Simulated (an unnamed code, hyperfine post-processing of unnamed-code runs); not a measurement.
# Fermi-contact shifts in LiVSi2O6, part 2 of 2

How far does V shift the 7Li, 29Si and 17O resonances of LiVSi2O6 at 298 K?

DFT, PBEsol+U, plane-wave PAW, default files, collinear spin, scalar-relativistic.

So far: The starting structure; The ferromagnetic state.

## Step 3: One ion reversed at a time

Above the ordering point the moments are not free: their couplings set the Weiss constant, which scales every shift. Reversing one ion measures these couplings, and shows at once how much of each shift that ion sends.

File input.yaml:

```yaml
crystal:
  lattice:
    - [4.81495, -4.2925, 0.0]
    - [4.81495, 4.2925, 0.0]
    - [-1.7905958711, 0.0, 4.9965433768]
  atoms:
    - { symbol: V, position: [0.9060599261, 0.0939400739, 0.25], spin: -1.5 }
    - { symbol: V, position: [0.0939400739, 0.9060599261, 0.75], spin: 1.5 }
    - { symbol: Si, position: [0.795016374, 0.6121792479, 0.2290614359] }
    - { symbol: Si, position: [0.3878207521, 0.204983626, 0.2709385641] }
    - { symbol: Si, position: [0.204983626, 0.3878207521, 0.7709385641] }
    - { symbol: Si, position: [0.6121792479, 0.795016374, 0.7290614359] }
    - { symbol: O, position: [0.6452861957, 0.6414441588, 0.9400342535] }
    - { symbol: O, position: [0.3585558412, 0.3547138043, 0.5599657465] }
    - { symbol: O, position: [0.3547138043, 0.3585558412, 0.0599657465] }
    - { symbol: O, position: [0.6414441588, 0.6452861957, 0.4400342535] }
    - { symbol: O, position: [0.8920563537, 0.3693563244, 0.1681073588] }
    - { symbol: O, position: [0.6306436756, 0.1079436463, 0.3318926412] }
    - { symbol: O, position: [0.1079436463, 0.6306436756, 0.8318926412] }
    - { symbol: O, position: [0.3693563244, 0.8920563537, 0.6681073588] }
    - { symbol: O, position: [0.2027835657, 0.028122028, 0.1568515499] }
    - { symbol: O, position: [0.971877972, 0.7972164343, 0.3431484501] }
    - { symbol: O, position: [0.7972164343, 0.971877972, 0.8431484501] }
    - { symbol: O, position: [0.028122028, 0.2027835657, 0.6568515499] }
    - { symbol: Li, position: [0.2622633039, 0.7377366961, 0.25] }
    - { symbol: Li, position: [0.7377366961, 0.2622633039, 0.75] }
magnetization:
  spin_polarized: true
kpoints:
  mp_grid: { grid: [4, 4, 4] }
scf:
  lower_state_search: "off"
  occupations: { method: fermi_dirac, width: 0.02 }
hamiltonian:
  xc: pbesol
  hubbard: [{ species: V, l: d, u_eff: 3.25 }]
output:
  efg:
    contact_densities: true
    quadrupole_moments_barn: { V: -0.052, O: -0.02558, Li: -0.0401 }
  forces: false
```

Run with:

```bash
> dft run input.yaml --threads 4 --pin off --max-ram 16384MiB --backend cpu --events-out ev --progress --plain --runs-dir out
```

What it wrote:

```text
[a pick of lines, long numbers rounded; other set-up, energy and force rows are left out]
[...]
atom   1  V  V_zz =    -8.226181   η = 0.0911   by run symmetry: allowed   C_q = +10.3432 MHz
[...]
atom   2  V  V_zz =    -8.226181   η = 0.0911   by run symmetry: allowed   C_q = +10.3432 MHz
[...]
atom   3  Si V_zz =    -2.322089   η = 0.2310   by run symmetry: allowed
[...]
atom   4  Si V_zz =    -2.322089   η = 0.2310   by run symmetry: allowed
[...]
atom   5  Si V_zz =    -2.322089   η = 0.2310   by run symmetry: allowed
[...]
atom   6  Si V_zz =    -2.322089   η = 0.2310   by run symmetry: allowed
[...]
atom   7  O  V_zz =    +8.470332   η = 0.1668   by run symmetry: allowed   C_q = -5.2391 MHz
[...]
atom   8  O  V_zz =    +8.470332   η = 0.1668   by run symmetry: allowed   C_q = -5.2391 MHz
[...]
atom   9  O  V_zz =    +8.470332   η = 0.1668   by run symmetry: allowed   C_q = -5.2391 MHz
[...]
atom  10  O  V_zz =    +8.470332   η = 0.1668   by run symmetry: allowed   C_q = -5.2391 MHz
[...]
atom  11  O  V_zz =    +6.008935   η = 0.2389   by run symmetry: allowed   C_q = -3.7167 MHz
[...]
atom  12  O  V_zz =    +6.008935   η = 0.2389   by run symmetry: allowed   C_q = -3.7167 MHz
[...]
atom  13  O  V_zz =    +6.008935   η = 0.2389   by run symmetry: allowed   C_q = -3.7167 MHz
[...]
atom  14  O  V_zz =    +6.008935   η = 0.2389   by run symmetry: allowed   C_q = -3.7167 MHz
[...]
atom  15  O  V_zz =    +4.919023   η = 0.8256   by run symmetry: allowed   C_q = -3.0425 MHz
[...]
atom  16  O  V_zz =    +4.919023   η = 0.8256   by run symmetry: allowed   C_q = -3.0425 MHz
[...]
atom  17  O  V_zz =    +4.919023   η = 0.8256   by run symmetry: allowed   C_q = -3.0425 MHz
[...]
atom  18  O  V_zz =    +4.919023   η = 0.8256   by run symmetry: allowed   C_q = -3.0425 MHz
[...]
atom  19  Li V_zz =    -0.080521   η = 0.6657   by run symmetry: allowed   C_q = +0.0781 MHz
[...]
atom  20  Li V_zz =    -0.080521   η = 0.6657   by run symmetry: allowed   C_q = +0.0781 MHz
[...]
Occupation matrices written to <dir>
```

Wall time 19 s (4 threads of Intel Xeon 6975P-C (Granite Rapids), shared host); peak memory 1.3 GiB.

The parallel state has -15410.5617 eV at zero smearing. Each flip reverses one ion with all its periodic images. It gives an energy and, by half the change of the contact field, the share of that set of ions in each shift at 298 K (ppm; atoms of one site can get unlike shares):

| atom reversed | energy (eV) | change (meV) | Li | Si | O(1) | O(2) | O(3) |
| --- | --- | --- | --- | --- | --- | --- | --- |
| V1 | -15410.5913 | -29.6 | -13 / 336 | 1030 / 1500 | -4.0 / 142 | -3450 / 282 | -1810 / -1490 |

In mean-field theory Θ = ΔE (S + 1) / (6 S k_B): Θ = -114 K. Couplings between an ion and its own images are missing, but in this cell they lie beyond the nearest magnetic neighbours. Θ = 0 is used for the shifts.

## Step 4: Cost against result

Spin transfer to the ligands hangs on how far the functional delocalises the open shell, so other levels show how much the fields depend on it.

Contact fields (T) with all moments parallel; times on 4 threads of Intel Xeon 6975P-C (Granite Rapids), shared host.

| level | moment (μB) | time | Li | Si | O(1) | O(2) | O(3) |
| --- | --- | --- | --- | --- | --- | --- | --- |
| PBEsol +U V 3.25 eV | 4.00 | 18 s | 0.107 | 0.843 | 0.0459 | -1.06 | -1.10 |
| PBEsol +U V 2 eV | 4.00 | 14 s | 0.112 | 0.958 | 0.0612 | -0.968 | -1.00 |
| LDA +U V 3.25 eV | 4.00 | 13 s | 0.114 | 0.820 | 0.0413 | -1.19 | -1.32 |

## Step 5: Shifts at temperature

The shift is δ = B · g μB (S + 1) / (3 k_B (T − Θ)) with g = 2; at 298 K and Θ = 0 K one tesla gives 3005 ppm. The anisotropy is a sum over point dipoles on the V ions, scaled alike; on atoms bound to V, spin in their own p shell adds an anisotropy that this leaves out.

| site | nucleus | δ_iso (ppm) | with the calculated Θ | reduced anisotropy (ppm) | asymmetry |
| --- | --- | --- | --- | --- | --- |
| Li | 7Li | 323 | 233 | -462 | 0.10 |
| Si | 29Si | 2530 | 1830 | 512 | 0.45 |
| O(1) | 17O | 138 | 100 | -231 | 0.70 |
| O(2) | 17O | -3170 | -2290 | 1660 | 0.22 |
| O(3) | 17O | -3300 | -2390 | -1320 | 0.45 |

The reduced anisotropy is δ_zz − δ_iso, with zz the principal value farthest from δ_iso. The Weiss constant adds its own doubt: exchange couplings from semilocal functionals with a U can miss even their sign, and a Θ lower by 100 K would lower every shift by 25 %.

7Li MAS at 9.4 T (155.6 MHz), 40 kHz, 298 K; contact and dipolar shift alone, no orbital or quadrupolar part; lines under 1.5 % of the strongest are left out. NMR lines, with heights relative to the strongest:

| position (ppm) | label | intensity |
| --- | --- | --- |
| -191.6 | Li -2 | 8.1 |
| 65.5 | Li -1 | 18 |
| 322.7 | Li centre | 100 |
| 579.8 | Li +1 | 32 |
| 836.9 | Li +2 | 2.4 |

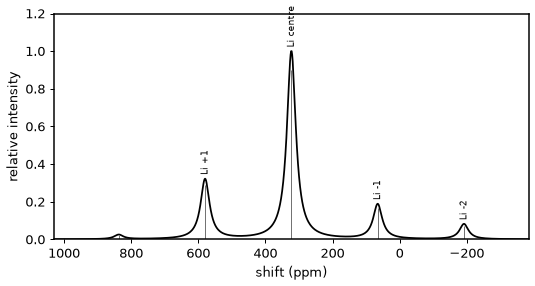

The NMR spectrum, broadened with Lorentzians of width 32 ppm; bars mark the lines.

29Si MAS at 9.4 T (79.6 MHz), 40 kHz, 298 K; contact and dipolar shift alone, no orbital or quadrupolar part; lines under 1.5 % of the strongest are left out. NMR lines, with heights relative to the strongest:

| position (ppm) | label | intensity |
| --- | --- | --- |
| 2032.1 | Si -1 | 8.6 |
| 2534.7 | Si centre | 100 |
| 3037.4 | Si +1 | 6.9 |
| 3540.1 | Si +2 | 1.6 |

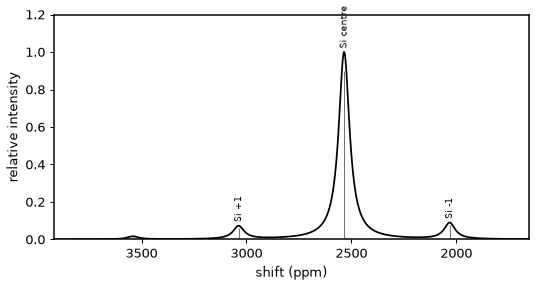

The NMR spectrum, broadened with Lorentzians of width 63 ppm; bars mark the lines.

## Step 6: What came out

- spin of V: 1.00
- Weiss constant, mean field (rough, not used): -114 K
- 7Li contact shift at 298 K, Θ = 0 K: 323 ppm
- 29Si contact shift at 298 K, Θ = 0 K: 2530 ppm
- 17O contact shift at 298 K, Θ = 0 K: 138, -3170, -3300 ppm

In words: At 298 K the V moments shift 7Li on Li by 323 ppm, 29Si on Si by 2530 ppm, 17O on O(1) by 138 ppm, 17O on O(2) by -3170 ppm and 17O on O(3) by -3300 ppm, scaled with a pure Curie law. No measured Weiss constant is at hand, and the one from single flips is too rough to scale with, so the shifts are given for a pure Curie law; each 30 K of Θ would move them by about 10 %. The calculated Θ of -114 K would multiply them by 0.72. Over the levels shown that keep the moment, the field at Li runs from 0.107 T (PBEsol +U V 3.25 eV) to 0.114 T (LDA +U V 3.25 eV). 1 further run of this session (trial settings, or flips that did not finish) is not shown. All this holds only well above the ordering temperature and the strongest exchange, neither of which is computed. The orbital (chemical) shift and the pseudocontact shift from g anisotropy are not included. The moment is taken as spin only; V in this state can carry an orbital part, which tends to lower the real effective moment. For anions bound to the magnetic ion the point-dipole anisotropy lacks the spin in their own p orbitals, and their lines are broad and relax fast. On O(1) total and valence fields differ by over a quarter of the total (by up to 0.29 times the total); that core part hangs on the functional and on the program's treatment of the cores, and where it exceeds the total neither size nor sign of the shift is settled. The dipole sum is for a spherical crystallite; bulk susceptibility, which broadens real lines, and quadrupolar couplings are left out.

[Logs are printed without paths, hosts, clocks, repeated set-up lines and the standing remarks that a program may print on its own settings, such as how far it seeks lower states.]

[Hosts, paths, dates, database ids (printed as entryN), source tags and the programs' standing remarks are cut or masked in the printed files.]
